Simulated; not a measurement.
# The (100) face of CsCl-type CaCd (slab Ca2Cd3): surface electronic structure, part 4 of 4

How far below the vacuum do the levels of the (100) face of CsCl-type CaCd (slab Ca2Cd3) lie, and where along the normal do they sit?

DFT, PBEsol, plane-wave PAW, default files, scalar-relativistic (the session's first sound run).

So far, work function, upper face (eV): step 2 (relaxation, PBEsol) 3.83; step 3 (bands by layer, PBEsol) 3.77; step 4 (with spin–orbit coupling, PBEsol spin-orbit) 3.79; step 5 (before relaxation, PBEsol) 3.71.

## Step 6: Maps in the surface zone

Analysers record intensity over the zone at fixed energy, so the same weights are taken on a square grid of wave vectors.

Input file input.yaml:

```yaml
crystal:
  lattice:
    - [3.80926031, 0.0, 0.0]
    - [0.0, 3.80926031, 0.0]
    - [0.0, 0.0, 23.61852062]
  atoms:
    - { symbol: Cd, position: [0.5, 0.5, 0.6570112567] }
    - { symbol: Ca, position: [1.0, 1.0, 0.5804338794] }
    - { symbol: Cd, position: [0.5, 0.5, 0.5] }
    - { symbol: Ca, position: [1.0, 1.0, 0.4195661206] }
    - { symbol: Cd, position: [0.5, 0.5, 0.3429887433] }
kpoints:
  mp_grid: { grid: [10, 10, 1] }
scf:
  occupations: { method: fermi_dirac, width: 0.05 }
  n_extra_bands: 10
hamiltonian:
  xc: pbesol
  pseudopotentials: { kind: paw }
output:
  forces: true
  write_potential: true
  volumetric_format: []
  eigenstates:
    kpoints:
      - [0.3797934, 0.3797934, 0.0]
      - [0.441814, 0.3797934, 0.0]
      - [-0.4961653, 0.3797934, 0.0]
      - [-0.4341447, 0.3797934, 0.0]
      - [-0.372124, 0.3797934, 0.0]
      - [-0.3101033, 0.3797934, 0.0]
      # [... 58 more points ...]
      - [0.0, -0.0620207, 0.0]
      - [0.0, 0.0, 0.0]
    e_range: [-3.0, 1.5]
    unfold:
      supercell_matrix: [[1, 0, 0], [0, 1, 0], [0, 0, 1]]
      layers:
        axis: 3
        edges: [0.173631, 0.439675, 0.439775, 0.560225, 0.560325, 0.826369]
```

Started as:

```bash
$ dft run input.yaml --threads 4 --pin off --max-ram 8192MiB --backend cpu --events-out ev --progress --plain --runs-dir out
```

Numbers of over 12 decimals in the logs are rounded to 6 here.

Log:

```text
[...]
Crystal: 5 atoms, lattice volume = 342.716 Å³
Basis set: ecut = 420 eV, 6703 PW (Γ), exchange–correlation on 54×54×320 points (8 copies of the dense FFT grid, shifted against one another)
Bands: 50, of which v1, the nominal top of the filled ones, is band 40 counted from 1 (39 counted from 0)
Symmetry: 16 space group operations
[...]
k-points: 21 of 100
[...]
SCF iter   1: F=—  HF=-28139.542254 eV  |F-HF|=—  |Δ(HF+E_count)|=         —  Δρ=2.15e-3  dr2=3.51e-2  ethr=1.77e-3  ⟨swp⟩=13.5  Hψ=5421  notcnv=0  defer=13
[...]
SCF iter   9: F=-28139.532473 eV  HF=-28139.532473 eV  |F-HF|=5.99e-9  |Δ(HF+E_count)|=   2.30e-7  Δρ=1.49e-6  dr2=2.02e-8  ethr=1.25e-10  ⟨swp⟩=18.2  Hψ=7271  notcnv=0
SCF 1 converged in 9 iterations: F = -28139.532473 eV  dr2 = 2.02e-8
[...]
SCF converged after 9 iterations
Free energy (F): -28139.532473 eV
[...]
Internal energy: -28139.489614 eV  (E = F + TS)
E sigma→0 (E₀):  -28139.511044 eV
Entropy (-TS):   -0.042859 eV (-8.572 meV/atom)
Fermi energy:    1.706526 eV
[...]
--- Forces (eV/Å), atoms counted from 1 ---
  atom   1  Cd     0.00000000     0.00000000    -0.01673056
  atom   2  Ca     0.00000000     0.00000000    -0.11336661
  atom   3  Cd    -0.00000000    -0.00000000     0.00000000
  atom   4  Ca     0.00000000     0.00000000     0.11336661
  atom   5  Cd     0.00000000     0.00000000     0.01673056
  max |Σ_I F_I| component: 3.47e-18 eV/Å
--- Band table (eV; the first three rows and the last of 21) ---
  k-point 0: bands = [... 36 lower, -3.4903, -2.2933, 0.2089, 1.9098, 3.0473, 3.1662, 4.1471, 4.1471, ... 6 higher]
  k-point 1: bands = [... 36 lower, -3.3792, -2.2220, 0.3225, 1.9916, 2.9200, 3.1521, 3.8349, 4.1395, ... 6 higher]
  k-point 2: bands = [... 36 lower, -3.0536, -2.0083, 0.6527, 2.1579, 2.3314, 2.8641, 3.3613, 3.9477, ... 6 higher]
  k-point 20: bands = [... 36 lower, -0.4051, 1.0680, 1.0680, 1.5049, 1.8250, 1.8250, 1.8318, 1.8318, ... 6 higher]
```

Run time: 14 s. Hardware: 4 threads of Arm Neoverse V2, shared host; peak memory 0.94 GiB; 53 s of CPU time.

Numbers from this step:

| Quantity | Value |
| --- | --- |
| free energy | -28139.5325 eV |
| energy at zero smearing | -28139.5110 eV |
| smearing term TS | 0.04286 eV |
| Fermi energy | 1.707 eV |
| work function, upper face | 3.765 eV |
| work function, lower face | 3.765 eV |

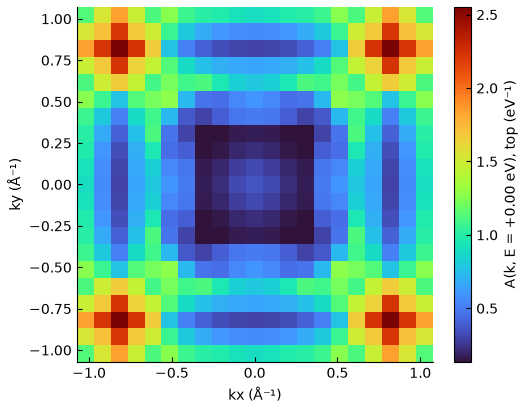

A(k, E = +0.00 eV), top over kx and ky. Zero: Fermi level; centre [0, 0, 0]; axes [1, 0, 0], [0, 1, 0].

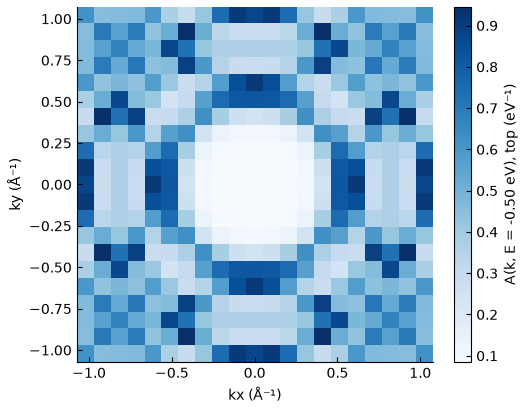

A(k, E = -0.50 eV), top over kx and ky. Zero: Fermi level; centre [0, 0, 0]; axes [1, 0, 0], [0, 1, 0].

Levels are drawn here with a half width of 0.2 eV, so heights of A(k,E) don't compare between steps with other widths.

In the map at +0.00 eV the intensity peaks 1.16 Å⁻¹ from the map's centre (the map runs past the first zone), and 53 % of the points pass 30 % of that peak; the grid step of 0.10 Å⁻¹ is coarse against sharp contours.

## Step 7: Spin texture

This step: DFT, PBEsol, plane-wave PAW, default files, with spin-orbit coupling.

Spinor states on a small grid round the zone centre. With an inversion centre and no moments every level is a pair of opposite spins, so no net spin is expected.

Input file input.yaml:

```yaml
crystal:
  lattice:
    - [3.80926031, 0.0, 0.0]
    - [0.0, 3.80926031, 0.0]
    - [0.0, 0.0, 23.61852062]
  atoms:
    - { symbol: Cd, position: [0.5, 0.5, 0.6570112567] }
    - { symbol: Ca, position: [1.0, 1.0, 0.5804338794] }
    - { symbol: Cd, position: [0.5, 0.5, 0.5] }
    - { symbol: Ca, position: [1.0, 1.0, 0.4195661206] }
    - { symbol: Cd, position: [0.5, 0.5, 0.3429887433] }
kpoints:
  mp_grid: { grid: [10, 10, 1] }
  band_path:
    path:
      - [-0.0909394, -0.0909394, 0.0]
      - [-0.0682045, -0.0909394, 0.0]
      - [-0.0454697, -0.0909394, 0.0]
      - [-0.0227348, -0.0909394, 0.0]
      - [0.0, -0.0909394, 0.0]
      - [0.0227348, -0.0909394, 0.0]
      # [... 73 more points ...]
      - [0.0682045, 0.0909394, 0.0]
      - [0.0909394, 0.0909394, 0.0]
    npoints: 1
scf:
  occupations: { method: fermi_dirac, width: 0.05 }
  n_extra_bands: 20
hamiltonian:
  xc: pbesol
  pseudopotentials: { kind: paw_fr }
output:
  forces: true
  write_potential: true
  volumetric_format: []
  fatbands: true
magnetization:
  noncollinear: true
  spin_orbit: true
```

Log:

```text
[...]
Crystal: 5 atoms, lattice volume = 342.716 Å³
Basis set: ecut = 420 eV, 6703 PW (Γ), exchange–correlation on 54×54×320 points (8 copies of the dense FFT grid, shifted against one another)
Bands: 100, of which v1, the nominal top of the filled ones, is band 80 counted from 1 (79 counted from 0)
Symmetry: 16 space group operations + 16 with time reversal
[...]
k-points: 21 of 100
Projection manifold: j_resolved (fully-relativistic pseudo-atomic orbitals)
[...]
SCF iter   1: F=—  HF=-28148.653944 eV  |F-HF|=—  |Δ(HF+E_count)|=         —  Δρ=1.94e-2  dr2=6.91e0  dr2_m=0.00e0 (ungated)  ethr=3.10e-3  |M|=0.00e0 ∫|m|=0.00e0 μB  |m|>n=0.0e0 m-floor=0.0e0 τ_xc=0.0e0  β_m=1.00  ⟨swp⟩=11.1  Hψ=5676  notcnv=0  defer=102
[...]
SCF iter  10: F=-28147.537198 eV  HF=-28147.537198 eV  |F-HF|=2.87e-8  |Δ(HF+E_count)|=   7.22e-7  Δρ=2.64e-6  dr2=3.89e-8  dr2_m=0.00e0 (ungated)  ethr=1.25e-10  |M|=0.00e0 ∫|m|=0.00e0 μB  |m|>n=0.0e0 m-floor=0.0e0 τ_xc=0.0e0  ⟨swp⟩=18.2  Hψ=8941  notcnv=0
SCF 1 converged in 10 iterations: F = -28147.537198 eV  dr2 = 3.89e-8
[...]
SCF converged after 10 iterations
Magnetization: |M| = 0.0000 μB,  M = (+0.0000, +0.0000, +0.0000) μB
Absolute magnetization: 0.0000 μB (∫|m|)
  site 0: m = (+0.0000, +0.0000, +0.0000) μB, |m| = 0.0000 μB  (R = 1.34 Å)
  site 1: m = (+0.0000, +0.0000, +0.0000) μB, |m| = 0.0000 μB  (R = 1.34 Å)
  site 2: m = (+0.0000, +0.0000, +0.0000) μB, |m| = 0.0000 μB  (R = 1.36 Å)
  site 3: m = (+0.0000, +0.0000, +0.0000) μB, |m| = 0.0000 μB  (R = 1.34 Å)
  site 4: m = (+0.0000, +0.0000, +0.0000) μB, |m| = 0.0000 μB  (R = 1.34 Å)
Free energy (F): -28147.537198 eV
[...]
Internal energy: -28147.496680 eV  (E = F + TS)
E sigma→0 (E₀):  -28147.516939 eV
Entropy (-TS):   -0.040518 eV (-8.104 meV/atom)
Fermi energy:    1.688266 eV
[...]
--- Forces (eV/Å), atoms counted from 1 ---
  atom   1  Cd    -0.00000000     0.00000000    -0.02179307
  atom   2  Ca     0.00000000     0.00000000    -0.10615297
  atom   3  Cd    -0.00000000    -0.00000000     0.00000000
  atom   4  Ca     0.00000000     0.00000000     0.10615297
  atom   5  Cd     0.00000000     0.00000000     0.02179307
  max |Σ_I F_I| component: 2.78e-17 eV/Å
--- Band table (eV; the first three rows and the last of 21) ---
  k-point 0: bands = [... 76 lower, 0.2035, 0.2035, 1.9037, 1.9037, 3.0421, 3.0421, 3.1605, 3.1605, ... 16 higher]
  k-point 1: bands = [... 76 lower, 0.3169, 0.3169, 1.9852, 1.9852, 2.9133, 2.9133, 3.1464, 3.1464, ... 16 higher]
  k-point 2: bands = [... 76 lower, 0.6464, 0.6464, 2.1486, 2.1486, 2.3236, 2.3236, 2.8590, 2.8590, ... 16 higher]
  k-point 20: bands = [... 76 lower, 1.1217, 1.1217, 1.5047, 1.5047, 1.7420, 1.7420, 1.7495, 1.7495, ... 16 higher]
```

It took 3.8 min on 4 threads; peak memory 3.3 GiB.

Numbers from this step:

```
free energy               : -28147.5372 eV
energy at zero smearing   : -28147.5169 eV
smearing term TS          : 0.04052 eV
Fermi energy              : 1.688 eV
work function, upper face : 3.786 eV
work function, lower face : 3.786 eV
```

The spin that the program lists for each member of a degenerate pair is arbitrary, and the pair's sum vanishes, so no texture is drawn.

## Step 8: Other settings

This step: DFT, PBEsol, plane-wave PAW, default files, scalar-relativistic; changed: scf.occupations.method = "cold", scf.occupations.width = 0.01, scf.mixing.algorithm = "broyden", scf.mixing.beta = 0.5, scf.mixing.ndim = 8.

Some settings are changed to see whether the read-outs move.

Input file input.yaml:

```yaml
crystal:
  lattice:
    - [3.80926031, 0.0, 0.0]
    - [0.0, 3.80926031, 0.0]
    - [0.0, 0.0, 23.61852062]
  atoms:
    - { symbol: Cd, position: [0.5, 0.5, 0.6570112567] }
    - { symbol: Ca, position: [1.0, 1.0, 0.5804338794] }
    - { symbol: Cd, position: [0.5, 0.5, 0.5] }
    - { symbol: Ca, position: [1.0, 1.0, 0.4195661206] }
    - { symbol: Cd, position: [0.5, 0.5, 0.3429887433] }
kpoints:
  mp_grid: { grid: [10, 10, 1] }
scf:
  occupations: { method: cold, width: 0.01 }
  n_extra_bands: 10
  mixing: { algorithm: broyden, beta: 0.5, ndim: 8 }
hamiltonian:
  xc: pbesol
  pseudopotentials: { kind: paw }
output:
  forces: true
  write_potential: true
  volumetric_format: []
  dos:
    projected: true
    de: 0.05
    e_range: [-30, 12]
    method: { smearing: { sigma: 0.15, scheme: gaussian } }
```

Log:

```text
[...]
Crystal: 5 atoms, lattice volume = 342.716 Å³
Basis set: ecut = 420 eV, 6703 PW (Γ), exchange–correlation on 54×54×320 points (8 copies of the dense FFT grid, shifted against one another)
Bands: 50, of which v1, the nominal top of the filled ones, is band 40 counted from 1 (39 counted from 0)
Symmetry: 16 space group operations
[...]
k-points: 21 of 100
[...]
SCF iter   1: F=—  HF=-28139.519811 eV  |F-HF|=—  |Δ(HF+E_count)|=         —  Δρ=2.18e-3  dr2=3.66e-2  ethr=1.77e-3  ⟨swp⟩=13.0  Hψ=5300  notcnv=0  defer=5
[...]
SCF iter  10: F=-28139.510452 eV  HF=-28139.510452 eV  |F-HF|=6.55e-8  |Δ(HF+E_count)|=   1.36e-7  S|Δr|=    0.00e0  Δρ=2.30e-6  dr2=1.64e-8  ethr=1.25e-10  ⟨swp⟩=18.0  Hψ=7115  notcnv=0
SCF 1 converged in 10 iterations: F = -28139.510452 eV  dr2 = 1.64e-8
[...]
SCF converged after 10 iterations
Stability not checked: this state was not tested for a lower state beside it, because cold or Methfessel-Paxton smearing, or corrected tetrahedra, fill the levels in a way that the test cannot read (fill_not_monotonic; see scf.lower_state_search)
Free energy (F): -28139.510452 eV
[...]
Internal energy: -28139.510381 eV  (E = F + TS)
E sigma→0 (E₀):  -28139.510428 eV
Entropy (-TS):   -0.000071 eV (-0.014 meV/atom)
Fermi energy:    1.730926 eV
[...]
--- Forces (eV/Å), atoms counted from 1 ---
  atom   1  Cd     0.00000000     0.00000000    -0.04907444
  atom   2  Ca     0.00000000     0.00000000    -0.10428296
  atom   3  Cd    -0.00000000     0.00000000     0.00000000
  atom   4  Ca    -0.00000000     0.00000000     0.10428296
  atom   5  Cd     0.00000000     0.00000000     0.04907444
  max |Σ_I F_I| component: 2.08e-17 eV/Å
--- Band table (eV; the first three rows and the last of 21) ---
  k-point 0: bands = [... 36 lower, -3.4762, -2.2885, 0.2145, 1.9156, 3.0569, 3.1772, 4.1481, 4.1481, ... 6 higher]
  k-point 1: bands = [... 36 lower, -3.3651, -2.2171, 0.3281, 1.9974, 2.9273, 3.1634, 3.8353, 4.1446, ... 6 higher]
  k-point 2: bands = [... 36 lower, -3.0394, -2.0031, 0.6581, 2.1615, 2.3346, 2.8768, 3.3659, 3.9545, ... 6 higher]
  k-point 20: bands = [... 36 lower, -0.3914, 1.0582, 1.0582, 1.5101, 1.8397, 1.8397, 1.8465, 1.8465, ... 6 higher]
```

Wall time 5.1 s (4 threads); peak memory 0.86 GiB; 19 s of CPU time.

This step gave:

| Item | Value |
| --- | --- |
| free energy | -28139.5105 eV |
| Fermi energy | 1.731 eV |
| share of occupied states in no projected shell | 0.0496 of the occupied states in the window |
| DOS at the Fermi level | 5.185 states/eV/cell |
| work function, upper face | 3.736 eV |
| work function, lower face | 3.736 eV |

Simulated valence spectra by photon energy, shown to 13 eV, since a deeper line would dwarf them at some energies; the 100 % can be that line's tail at the edge; this run's widths, added to any smearing of the DOS itself: Gaussian 0.45 eV, Lorentzian 0.2 eV. Intensity against binding energy, zero at the Fermi level; values in % of the maximum within 13 eV:

```
binding energy (eV)  21.2 eV  100 eV  150 eV  1486.7 eV  5414.7 eV
                  0     7.37    2.80    8.67      0.315       1.08
                  2     1.31   0.916    3.51      0.404       1.76
                  4    0.740    1.31    5.66      0.930       4.38
                  6    0.523   0.599    1.49      0.518       1.10
                  8     11.0    10.7    10.9       11.1       11.1
                 10     1.61    1.63    1.70       1.60       1.61
                 12        -   0.253   0.353      0.240      0.245
```

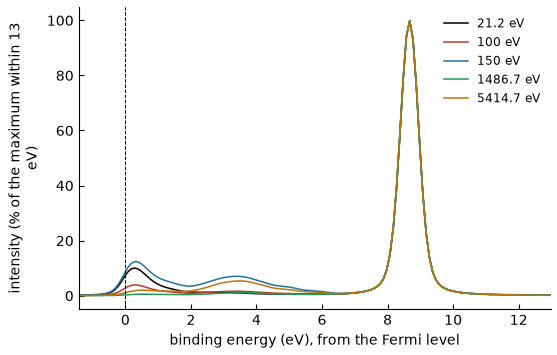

Intensity, plotted against binding energy.

Spectra as before, but with a recipe of its own (widths, and in some runs the light), which changes peak heights and what is resolved: Gaussian 0.45 eV, Lorentzian 0.2 eV plus 0 times the binding energy, linear light, analyser at 30°, emission 45° from the normal, Fermi edge at 300 K; some photon energies differ too.

The two runs compared:

```
                               quantity  this run  base run  difference
         work function, upper face (eV)    3.7362    3.7654     -0.0292
         work function, lower face (eV)    3.7362    3.7654     -0.0292
DOS at the Fermi level (states/eV/cell)    5.1847    5.0175       0.167
```

The work function move by 0.03 eV at most against the base run, so this change doesn't matter for them.

## Step 9: Summary of results

```yaml
work_function: 3.77 eV
states_held_at_the_top: 0.12 eV at M (49 % on each face); 0.12 eV at M (49 % on each face); -1.26 eV at X (48 % on each face)
cd_4d_centre_of_the_filled_part_above_minus_10_ev_from_the_plotted_curve_layer_1: -8.67 eV
cd_4d_centre_of_the_filled_part_above_minus_10_ev_from_the_plotted_curve_layer_3: -8.57 eV
```

In words: The Fermi level of the (100) face of CsCl-type CaCd (slab Ca2Cd3) lies 3.77 eV below the vacuum. 3 levels of weight over 0.3 between −3.0 and 3.0 eV at the labelled points keep to the outer layers (over 36 % in the top region, under 6 % in the middle), as surface states do (in so thin a slab a quantum-well level with a node in the middle can look the same); of these the nearest to the zero is at 0.12 eV (M), an empty state that only inverse or two-photon photoemission would see. At 21.2 eV the valence spectrum has its highest listed peak within 10.8 eV at 8.7 eV (Cd 4d). At 1486.7 eV the valence spectrum has its highest listed peak within 13 eV at 8.7 eV (Cd 4d). The shell named is the one with most of the intensity, cross sections included, not always the one with most states there. In the main run, from 1486.7 eV towards hard X-rays the Cd 5s share grows by 13 points, as its cross section falls more slowly with photon energy than those of the shells it gains on. With spin-orbit coupling on, the work function moves from 3.77 to 3.79 eV. With the starting positions, the work function moves from 3.77 to 3.71 eV. The structure comes from a computed Materials Project entry, not from a measurement. Semilocal functionals put filled localised shells such as Cd 4d too near the top of the filled states. Small or evenly spaced maxima in the DOS and spectra can be ripples of the k-mesh or the slab's few quantum-well levels. The slab's own atoms span 7.4 Å, so bulk bands appear as a few quantum-well levels, and states of the two faces can mix.

[Logs are printed without paths, hosts, clocks, repeated set-up lines and the standing remarks that a program may print on its own settings, such as how far it seeks lower states.]

[Hosts, paths, dates, database ids (printed as entryN), source tags and the programs' standing remarks are cut or masked in the printed files.]

[Maps of the electrostatic potential energy from the program leave out the sawtooth potential of an applied field or a dipole correction, so their vacuum need not be flat; work functions include it.]
